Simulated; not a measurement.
# Which axis? Three views of ZrGeTe

ZrGeTe (space group P4/nmm, No. 129); a = 3.815 Å and c = 9.326 Å. The picture shows the structure after relaxing cell and atoms with PBE.

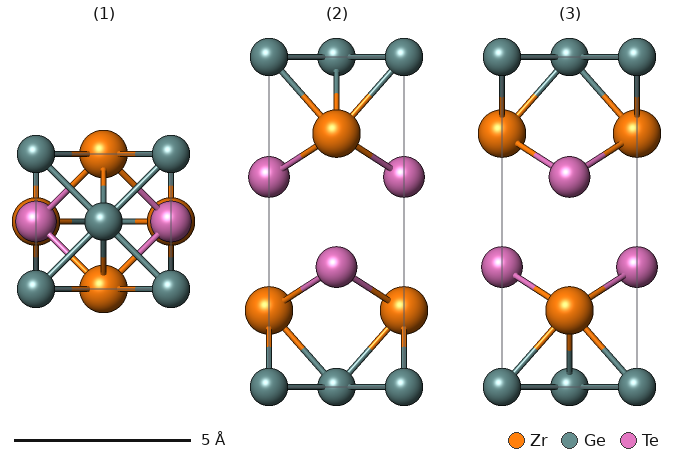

## Questions

1. Which panel looks down c?

## Answers

1. Panel (1). Down c the outline of a tetragonal cell is a square, 3.82 Å on a side. The other two show rectangles of 3.82 by 9.33 Å.

Atoms that lie behind one another merge in such a view: the 18 balls drawn show at 12 places down a, 12 places down b and 9 places down c.

Run time: 43 s on 8 threads of Arm Neoverse V1, shared host (cell relaxation, PBE, ZrGeTe, 6 atoms, k-mesh 8×8×4, cutoff 420 eV).
